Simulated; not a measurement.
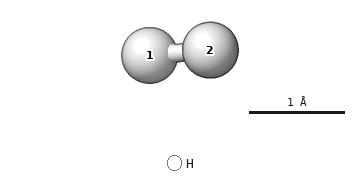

*The input geometry (ball-and-stick view, seen at a tilt; atoms are numbered from 1 in the order of the input).*

**Single-point calculation of H2**

The run: single-point calculation of H2. Method and program: RKS B3LYP-D4/def2-TZVPP.

The geometry comes from this level: PBE0-D4/def2-TZVP.

### Input file
```yaml
crystal:
  periodic: [false, false, false]
  atoms:
    - {symbol: H, position_ang: [1.193417, -1.160332, -1.284305]}
    - {symbol: H, position_ang: [0.876731, -1.653449, -0.822408]}
basis:
  gaussian: {orbitals: def2-TZVPP}
hamiltonian: {xc: {name: B3LYP}, dispersion: d4}
```

Hardware: 4 threads of Arm Neoverse V2, 23 GiB of memory available, shared host.

Command:
```bash
dft run in.yaml --threads 4 --pin off --events-out ev --progress --plain --max-ram 9574MiB
```

### Log
```
Functional definition: B3LYP
  name "B3LYP"
  cite "Stephens, Devlin, Chabalowski & Frisch, J. Phys. Chem. 98, 11623 (1994) doi:10.1021/j100096a001"
  cite "Becke, Phys. Rev. A 38, 3098 (1988) doi:10.1103/PhysRevA.38.3098"
  cite "Lee, Yang & Parr, Phys. Rev. B 37, 785 (1988) doi:10.1103/PhysRevB.37.785"
  cite "Vosko, Wilk & Nusair, Can. J. Phys. 58, 1200 (1980) doi:10.1139/p80-159"
  parameter a0 = 0.2
  parameter ax = 0.72
  parameter ac = 0.81
  exchange = (1 - a0 - ax)*slater_x + ax*b88_x + a0*exact_x
  correlation = (1 - ac)*vwn_rpa_c + ac*lyp_c
118 factors; their error is unknown
mean field evaluation 1: about -31.9472 eV, gradient 7.0e0 eV
mean field evaluation 2: about -32.1026 eV, gradient 1.5e0 eV
mean field evaluation 4: about -32.1107 eV, gradient 1.3e-2 eV
mean field evaluation 8: about -32.1092 eV, gradient 4.6e-5 eV
mean field -32.10922422 eV, -1.1799922258 hartree, gradient 4.6e-5 eV, S^2 0.000000; 0 other end points of the search recorded, 0 dependent functions left out
reference -32.10936633 eV, -1.1799974480 hartree; 1, 1 occupied and 27, 27 virtual orbitals, 118 factors
Total energy: -32.11251743 eV, -1.1801132490 hartree
```

### Summary

- outcome: converged
- total energy: −32.1125 eV
- mean-field energy: −32.1094 eV
- dispersion energy: −0.0032 eV
- SCF solution under orbital rotations: stable
- peak memory: 0.46 GiB

Cost: the B3LYP-D4/def2-TZVPP run behind this (2 atoms in its input) took 0.1 s of wall time on 4 threads of Arm Neoverse V2. The machine was shared, and the program was a development build.
